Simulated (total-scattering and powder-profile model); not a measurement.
# How far must one measure? G(r) of Bi₂O₃ and the range of Q

Bi₂O₃ (space group P4̄m2, No. 115), a = 3.913 Å and c = 5.843 Å (computed by DFT). G(r) was computed from the structure for X-rays, with the data cut at Q = 8, 12 and 27 Å⁻¹.

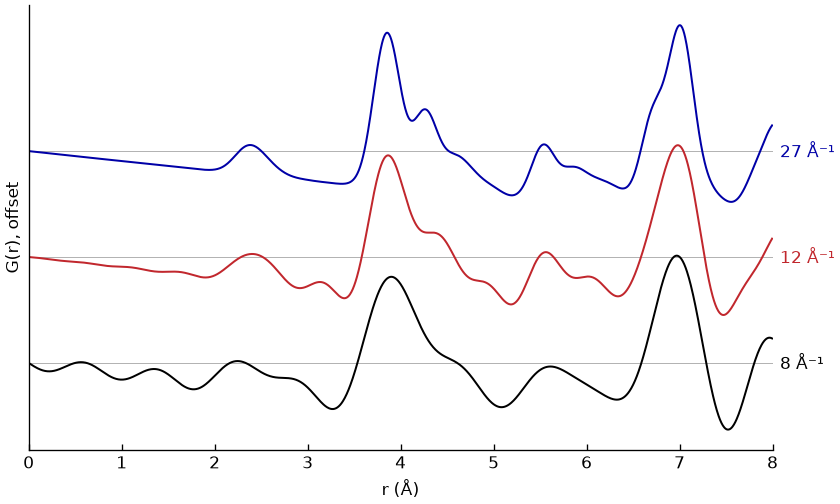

Two distances can be told apart only if they differ by about π/Q_max, which is 0.39 Å at 8 Å⁻¹ and 0.12 Å at 27 Å⁻¹. Thermal motion sets another limit: the pairs at the first distance alone give a peak about 0.35 Å wide, however far the data go. The cut also leaves ripples around every peak, with a period of about 2π/Q_max, 0.79 Å in the lowest curve. They are no distances, though they look like small peaks. The structure is taken as given: this run doesn't tell whether it is the form that the compound takes at room conditions.
